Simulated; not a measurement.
# Atoms in ScAl₂

ScAl₂ in the cubic space group Fd3̄m, with a = 7.435 Å. This is the relaxed structure, by PBEsol with D3(BJ) dispersion.

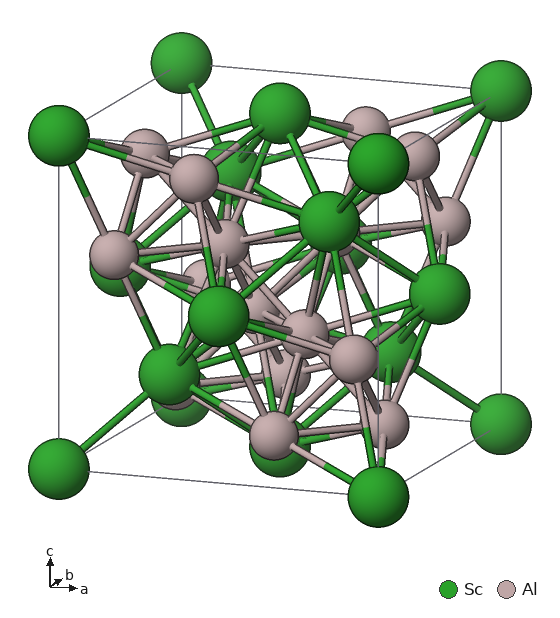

Thin lines mark the conventional cell.

Around each Sc lie four Sc, at the corners of a regular tetrahedron, 3.22 Å away. Around each Al lie six Sc and six Al, at the corners of a distorted icosahedron, six at 2.63 Å and six at 3.08 Å.

The conventional cell holds 8 formula units in 411.0 Å³, which makes a density of 3.20 g/cm³. The run says nothing on whether this crystal structure is the stable one.

Measured cost: 6.6 s on 4 threads of Arm Neoverse V1, shared host (cell relaxation, PBEsol+D3(BJ), ScAl2, 6 atoms, k-mesh 8×8×8, cutoff 420 eV).
